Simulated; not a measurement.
SiNH4Cl3: nudged elastic band

- system: SiNH4Cl3
- method: RKS PBE0-D4/def2-SVP

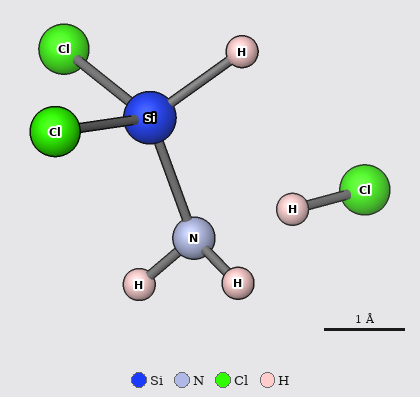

*The structure as given in the input (ball-and-stick view, seen at a tilt).*

Bond lengths as drawn: Cl–H 1.31 Å, Cl–Si 2.03 to 2.05 Å, H–N 1.01 Å, H–Si 1.47 Å and N–Si 1.72 Å.

**Input**
```yaml
crystal:
  periodic: [false, false, false]
  atoms:
    - {symbol: Si, position_ang: [-0.852863, -0.663663, 0.218720]}
    - {symbol: N, position_ang: [0.749658, -0.049397, 0.334385]}
    - {symbol: Cl, position_ang: [-1.101313, -1.270145, -1.703399]}
    - {symbol: Cl, position_ang: [-1.205278, -2.251420, 1.459446]}
    - {symbol: H, position_ang: [-1.807099, 0.398163, 0.570647]}
    - {symbol: H, position_ang: [0.822952, 1.518912, -0.692082]}
    - {symbol: Cl, position_ang: [0.868887, 2.645111, -1.364713]}
    - {symbol: H, position_ang: [1.484701, -0.618891, -0.065330]}
    - {symbol: H, position_ang: [1.040356, 0.291231, 1.242427]}
basis:
  gaussian: {orbitals: def2-SVP}
hamiltonian: {xc: pbe0, dispersion: d4}
neb:
  images: 5
  climbing: true
  max_iterations: 40
  initial_path: idpp
  final_atoms:
    - {symbol: Si, position_ang: [-0.921465, 0.064419, -0.104503]}
    - {symbol: N, position_ang: [1.109978, -0.077609, 0.125894]}
    - {symbol: Cl, position_ang: [-0.590647, -1.007810, -1.878929]}
    - {symbol: Cl, position_ang: [-0.996317, -0.976019, 1.717479]}
    - {symbol: H, position_ang: [-2.386039, 0.166816, -0.270603]}
    - {symbol: H, position_ang: [1.579075, 0.367221, -0.657258]}
    - {symbol: Cl, position_ang: [-0.574588, 2.134908, -0.083670]}
    - {symbol: H, position_ang: [1.386305, -1.053980, 0.165824]}
    - {symbol: H, position_ang: [1.393700, 0.381954, 0.985868]}
```

Hardware: 8 threads of Arm Neoverse V1, 23 GiB of memory available, shared host.

Run as:
```bash
dft run in.yaml --threads 8 --pin off --events-out ev --progress --plain --max-ram 19148MiB
```

**Log**
```
Functional definition: PBE0
  name "PBE0"
  cite "Adamo & Barone, J. Chem. Phys. 110, 6158 (1999) doi:10.1063/1.478522"
  cite "Perdew, Burke & Ernzerhof, Phys. Rev. Lett. 77, 3865 (1996) doi:10.1103/PhysRevLett.77.3865"
  parent pbe
  parameter a = 0.25
  parameter kappa = 0.804
  parameter beta = 0.06672455060314922
  exchange = (1 - a)*pbe_x(kappa = kappa, mu = beta*pi^2/3) + a*exact_x
  correlation = pbe_c(beta = beta)
1064 factors; integrals over basis functions are off by at most 3.8e-4 eV
mean field evaluation 1: about -46967.7058 eV, gradient 4.6e1 eV
mean field evaluation 2: about -46963.7259 eV, gradient 6.1e1 eV
mean field evaluation 4: about -46971.8433 eV, gradient 1.7e0 eV
mean field evaluation 8: about -46971.8614 eV, gradient 8.9e-2 eV
mean field evaluation 16: about -46971.8614 eV, gradient 3.2e-5 eV
mean field -46971.86143189 eV, -1726.1840689506 hartree, gradient 3.2e-5 eV, S^2 0.000000; 0 other end points of the search recorded, 0 dependent functions left out
the calculation of the forces begins
reference -46971.86145591 eV, -1726.1840698336 hartree; 38, 38 occupied and 68, 68 virtual orbitals, 1064 factors
1064 factors; integrals over basis functions are off by at most 9.9e-4 eV
mean field -46972.23791258 eV, -1726.1979043609 hartree, gradient 8.6e-6 eV, S^2 0.000000; 0 other end points of the search recorded, 0 dependent functions left out
[... from here on the field's lines of each further geometry are left out, up to the last ...]
WARN: NEB end point (image 0): max|allowed force component| = 3.108e-1 eV/Å (the criterion of neb.relax_end_points is 1.000e-2). That is over neb.f_tol: it is no minimum, so the barrier can be far off. Relax it first
WARN: NEB end point (image 6): max|allowed force component| = 2.802e-1 eV/Å (the criterion of neb.relax_end_points is 1.000e-2). That is over neb.f_tol: it is no minimum, so the barrier can be far off. Relax it first
NEB iter   1: max|band force component| = 3.715e0 eV/Å  barrier→ = 2.0179 eV  barrier← = 2.4328 eV  Δτ_max = 0.2000 Å  (178 SCF iters)
NEB iter   2: max|band force component| = 1.826e0 eV/Å  barrier→ = 0.9150 eV  barrier← = 1.3299 eV  Δτ_max = 0.2000 Å  (143 SCF iters)
NEB iter   3: max|band force component| = 5.730e0 eV/Å  barrier→ = 0.7850 eV  barrier← = 1.1998 eV  Δτ_max = 0.1003 Å  (141 SCF iters)
NEB iter   4: max|band force component| = 1.138e0 eV/Å  barrier→ = 0.6255 eV  barrier← = 1.0404 eV  Δτ_max = 0.1915 Å  (144 SCF iters)
NEB iter   5: max|band force component| = 6.386e-1 eV/Å  barrier→ = 0.5163 eV  barrier← = 0.9311 eV  Δτ_max = 0.2000 Å  (136 SCF iters)
NEB iter   6: max|band force component| = 8.608e-1 eV/Å  barrier→ = 0.4056 eV  barrier← = 0.8204 eV  Δτ_max = 0.1001 Å  (138 SCF iters)
NEB iter   7: max|band force component| = 5.194e-1 eV/Å  barrier→ = 0.2983 eV  barrier← = 0.7131 eV  Δτ_max = 0.1000 Å  (137 SCF iters)
NEB iter   8: max|band force component| = 4.381e-1 eV/Å  barrier→ = 0.2975 eV  barrier← = 0.7124 eV  CI = image 2  Δτ_max = 0.2000 Å  (131 SCF iters)
NEB iter   9: max|band force component| = 1.176e0 eV/Å  barrier→ = 0.4172 eV  barrier← = 0.8320 eV  CI = image 2  Δτ_max = 0.0823 Å  (139 SCF iters)
NEB iter  10: max|band force component| = 6.532e-1 eV/Å  barrier→ = 0.4192 eV  barrier← = 0.8341 eV  CI = image 2  Δτ_max = 0.0570 Å  (133 SCF iters)
NEB iter  11: max|band force component| = 3.622e-1 eV/Å  barrier→ = 0.4064 eV  barrier← = 0.8213 eV  CI = image 2  Δτ_max = 0.0412 Å  (123 SCF iters)
NEB iter  12: max|band force component| = 8.993e-2 eV/Å  barrier→ = 0.4031 eV  barrier← = 0.8179 eV  CI = image 2  Δτ_max = 0.0283 Å  (123 SCF iters)
NEB iter  13: max|band force component| = 6.653e-2 eV/Å  barrier→ = 0.4000 eV  barrier← = 0.8149 eV  CI = image 2  Δτ_max = 0.0142 Å  (119 SCF iters)
NEB iter  14: max|band force component| = 5.815e-2 eV/Å  barrier→ = 0.3986 eV  barrier← = 0.8135 eV  CI = image 2  Δτ_max = 0.0142 Å  (121 SCF iters)
NEB iter  15: max|band force component| = 3.995e-2 eV/Å  barrier→ = 0.3977 eV  barrier← = 0.8126 eV  CI = image 2  Δτ_max = 0.0141 Å  (123 SCF iters)
NEB iter  16: max|band force component| = 4.050e-2 eV/Å  barrier→ = 0.3970 eV  barrier← = 0.8119 eV  CI = image 2  Δτ_max = 0.0264 Å  (24 SCF iters)
NEB iter  17: max|band force component| = 5.470e-2 eV/Å  barrier→ = 0.3963 eV  barrier← = 0.8112 eV  CI = image 2  Δτ_max = 0.0132 Å  (29 SCF iters)
NEB iter  18: max|band force component| = 6.334e-2 eV/Å  barrier→ = 0.3959 eV  barrier← = 0.8108 eV  CI = image 2  Δτ_max = 0.0066 Å  (121 SCF iters)
NEB iter  19: max|band force component| = 3.714e-2 eV/Å  barrier→ = 0.3958 eV  barrier← = 0.8107 eV  CI = image 2  Δτ_max = 0.0132 Å  (217 SCF iters)
the calculation of the forces begins
reference -46971.46668986 eV, -1726.1695624488 hartree; 38, 38 occupied and 68, 68 virtual orbitals, 1067 factors
these checks for a lower state are left out or cut short: stability, starts, cluster_reference, orbital_swaps, neighbouring_geometries, increment
1066 factors; integrals over basis functions are off by at most 1.0e-3 eV
mean field -46971.70026846 eV, -1726.1781463041 hartree, gradient 2.6e-6 eV, S^2 0.000000; 0 other end points of the search recorded, 0 dependent functions left out
the calculation of the forces begins
reference -46971.70029088 eV, -1726.1781471278 hartree; 38, 38 occupied and 68, 68 virtual orbitals, 1066 factors
NEB iter  20: max|band force component| = 4.571e-2 eV/Å  barrier→ = 0.3956 eV  barrier← = 0.8104 eV  CI = image 2  CI's point: of a kind that is not told: the force calls were inconclusive, a negative curvature could not be distinguished from the path's own, the only one lies far off the path, or fixed occupations may fill a level only in part  Δτ_max = 0.0000 Å  (695 SCF iters)
```

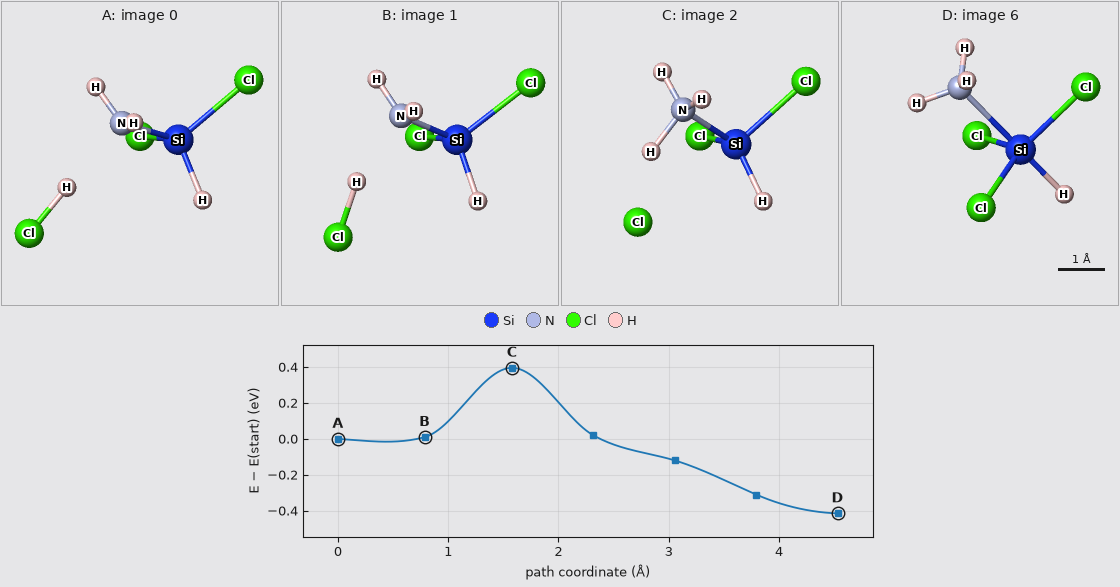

*Images of the last band (counted from 0; ball-and-stick, seen at a tilt) above the energy along the path; the line is a cubic interpolation that uses the forces.*

The highest image is number 2, 0.396 eV above the start and 0.810 eV above the end (the climbing image); the end lies 0.415 eV below the start. The path is 4.53 Å long. The band converged in 20 iterations. The end points carry forces over 0.1 eV/Å, so they aren't fully relaxed minima and the barriers are approximate.

```
Total energy: -46971.69235533 eV, -1726.1778555018 hartree
Atom 0 at    -0.858226    -0.239968     0.023913 Å, force     0.010533    -0.001836    -0.018622 eV/Å
Atom 1 at     0.949848    -0.057061     0.313163 Å, force     0.002939     0.014728     0.015126 eV/Å
Atom 2 at    -1.104079    -1.054151    -1.824026 Å, force    -0.002592    -0.003448     0.004217 eV/Å
Atom 3 at    -1.283914    -1.774550     1.366017 Å, force    -0.001808     0.004085     0.001128 eV/Å
Atom 4 at    -1.678300     0.891521     0.462309 Å, force    -0.003682    -0.005037     0.005168 eV/Å
Atom 5 at     1.040753     0.924169    -0.312043 Å, force    -0.007541     0.002250    -0.013351 eV/Å
Atom 6 at     0.234264     2.073678    -1.246960 Å, force     0.005018     0.000970     0.002437 eV/Å
Atom 7 at     1.496141    -0.828034    -0.078542 Å, force    -0.009358     0.001745     0.000132 eV/Å
Atom 8 at     1.203515     0.064298     1.296270 Å, force     0.006491    -0.013457     0.003765 eV/Å
Dipole moment:     0.469012    -0.654624     0.687887 e Å
```

**The last band as extended XYZ (Å, eV, eV/Å)**
```
9
Properties=species:S:1:pos:R:3:forces:R:3 image=0 energy=-46972.08790
Si   -0.8529   -0.6637    0.2187   -0.2579   0.1682   0.0324
N     0.7497   -0.0494    0.3344    0.0533   0.1422  -0.0969
Cl   -1.1013   -1.2701   -1.7034   -0.0170  -0.1089  -0.3108
Cl   -1.2053   -2.2514    1.4594   -0.0258  -0.2570   0.1909
H    -1.8071    0.3982    0.5706   -0.0789   0.1080   0.0410
H     0.8230    1.5189   -0.6921    0.0334  -0.0759   0.0522
Cl    0.8689    2.6451   -1.3647   -0.0283   0.0561  -0.0375
H     1.4847   -0.6189   -0.0653    0.2230  -0.1498  -0.1157
H     1.0404    0.2912    1.2424    0.0981   0.1169   0.2444
9
Properties=species:S:1:pos:R:3:forces:R:3 image=1 energy=-46972.07797
Si   -0.8194   -0.4925    0.1600    0.0006  -0.0566   0.0356
N     0.8737   -0.1339    0.3635   -0.0112  -0.0164   0.0096
Cl   -1.0372   -1.1218   -1.7725    0.0033  -0.0151   0.0227
Cl   -1.4103   -2.0078    1.4235   -0.0519  -0.0433   0.0250
H    -1.6330    0.7021    0.4588    0.0210  -0.0321   0.0022
H     0.8692    1.3457   -0.5943   -0.0393   0.1039  -0.0796
Cl    0.4537    2.3917   -1.3061    0.0819   0.0780  -0.0165
H     1.5272   -0.8056   -0.0350   -0.0026  -0.0116  -0.0031
H     1.1761    0.1219    1.3021   -0.0018  -0.0067   0.0041
9
Properties=species:S:1:pos:R:3:forces:R:3 image=2 energy=-46971.69233
Si   -0.8582   -0.2400    0.0239    0.0105  -0.0018  -0.0186
N     0.9498   -0.0571    0.3132    0.0029   0.0147   0.0151
Cl   -1.1041   -1.0542   -1.8240   -0.0026  -0.0034   0.0042
Cl   -1.2839   -1.7746    1.3660   -0.0018   0.0041   0.0011
H    -1.6783    0.8915    0.4623   -0.0037  -0.0050   0.0052
H     1.0408    0.9242   -0.3120   -0.0075   0.0022  -0.0134
Cl    0.2343    2.0737   -1.2470    0.0050   0.0010   0.0024
H     1.4961   -0.8280   -0.0785   -0.0094   0.0017   0.0001
H     1.2035    0.0643    1.2963    0.0065  -0.0135   0.0038
9
Properties=species:S:1:pos:R:3:forces:R:3 image=3 energy=-46972.06832
Si   -0.8461    0.0587   -0.1151    0.0141   0.1817  -0.0917
N     1.0347   -0.0788    0.2866    0.0678   0.0333   0.0010
Cl   -1.2074   -0.9802   -1.8570   -0.0175   0.0004  -0.0277
Cl   -1.1402   -1.6085    1.2571    0.1093   0.1059  -0.0607
H    -1.8160    0.9110    0.5906   -0.1214  -0.0007   0.0219
H     1.4224    0.7213   -0.2397    0.2341  -0.1198   0.0822
Cl   -0.0895    1.9419   -1.1760   -0.2397  -0.0996   0.0199
H     1.4180   -0.9716   -0.0344   -0.0365  -0.0534   0.0315
H     1.2240    0.0062    1.2880   -0.0102  -0.0477   0.0235
9
Properties=species:S:1:pos:R:3:forces:R:3 image=4 energy=-46972.20783
Si   -0.8718    0.1799   -0.0720   -0.0164   0.0256   0.0167
N     1.0801   -0.1636    0.1717    0.0102  -0.0124  -0.0236
Cl   -1.1520   -0.8644   -1.8354    0.0409   0.0100  -0.0001
Cl   -1.0360   -1.4034    1.4118    0.0335   0.0567   0.0445
H    -2.1010    0.8237    0.4434   -0.0885  -0.0349  -0.0621
H     1.6136    0.5080   -0.3877    0.0444  -0.0459  -0.0330
Cl   -0.1546    2.1122   -0.7949   -0.0154   0.0269   0.0792
H     1.2933   -1.1275   -0.0961   -0.0233  -0.0286   0.0009
H     1.3284   -0.0649    1.1592    0.0146   0.0025  -0.0225
9
Properties=species:S:1:pos:R:3:forces:R:3 image=5 energy=-46972.39756
Si   -0.9046    0.2337   -0.0161   -0.0186   0.0125   0.0136
N     1.0923   -0.2540    0.0547    0.0003  -0.0184  -0.0312
Cl   -1.0828   -0.7753   -1.8317    0.0564   0.0005  -0.0025
Cl   -0.9944   -1.1436    1.6189    0.0183   0.1044   0.0841
H    -2.2760    0.7404    0.2347   -0.0833  -0.0537  -0.1103
H     1.6315    0.3478   -0.5710    0.0074  -0.0481  -0.0590
Cl   -0.1251    2.2050   -0.3131    0.0008   0.0234   0.1598
H     1.2318   -1.2367   -0.1874   -0.0090  -0.0282  -0.0127
H     1.4273   -0.1174    1.0111    0.0276   0.0077  -0.0420
9
Properties=species:S:1:pos:R:3:forces:R:3 image=6 energy=-46972.50276
Si   -0.8890    0.2701    0.0287   -0.2486   0.0754   0.0080
N     1.0709   -0.3254   -0.0345   -0.1621   0.0493   0.0053
Cl   -1.0124   -0.6327   -1.8627    0.0428  -0.1307  -0.2387
Cl   -0.9884   -0.9366    1.7438    0.0458  -0.1688   0.2128
H    -2.3020    0.6995    0.0743   -0.1804   0.0548   0.0058
H     1.5359    0.0983   -0.8317    0.1505   0.1066  -0.2157
Cl   -0.0847    2.2030    0.1862    0.1591   0.2243   0.0178
H     1.1229   -1.3360   -0.1199    0.0394  -0.2802  -0.0238
H     1.5468   -0.0403    0.8160    0.1536   0.0692   0.2285
```

**Results in brief**

```tsv
quantity	value
outcome	converged
highest image above the start	0.396 eV
highest image above the end	0.810 eV
dipole moment (one image of the band)	5.09 D
wall time	2.2 min (CPU time 13 min)
peak memory	0.51 GiB
```
